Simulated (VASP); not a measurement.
# Bands of TlBiS₂ along high-symmetry lines by LDA, PBE and r²SCAN

TlBiS₂ in the trigonal space group R3̄m, with a = 4.104 Å and c = 21.872 Å. The same cell and path were run with LDA, PBE and r²SCAN in VASP. Each set has its zero at its own valence-band top.

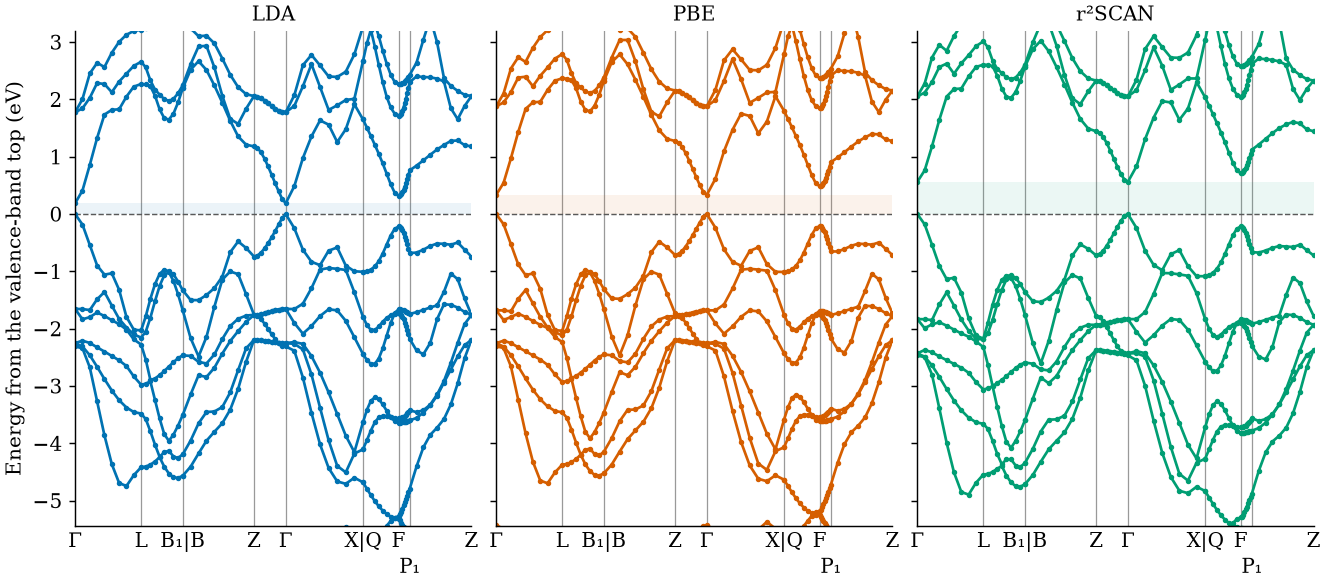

| functional | gap on the path (eV) | smallest vertical gap (eV) | valence top | conduction bottom |
| --- | --- | --- | --- | --- |
| LDA | 0.19 | 0.19 | Γ | Γ |
| PBE | 0.33 | 0.33 | Γ | Γ |
| r²SCAN | 0.56 | 0.56 | Γ | Γ |

r²SCAN gives the widest gap on this path, 0.56 eV, and LDA the narrowest, 0.19 eV: 0.37 eV apart. Both band edges stay at the same points. The run leaves out spin–orbit coupling, which for Bi and Tl splits and shifts bands noticeably.

Values given without a source come from calculations.

Run times and hardware (VASP, SCF and bands, TlBiS2, 4 atoms, k-mesh 6×6×6, cutoff 350 eV), all on 8 MPI ranks of Intel Xeon 6975P-C (Granite Rapids), shared host:

| level | wall time |
| --- | --- |
| LDA | 23 s |
| PBE | 25 s |
| r2SCAN | 68 s |
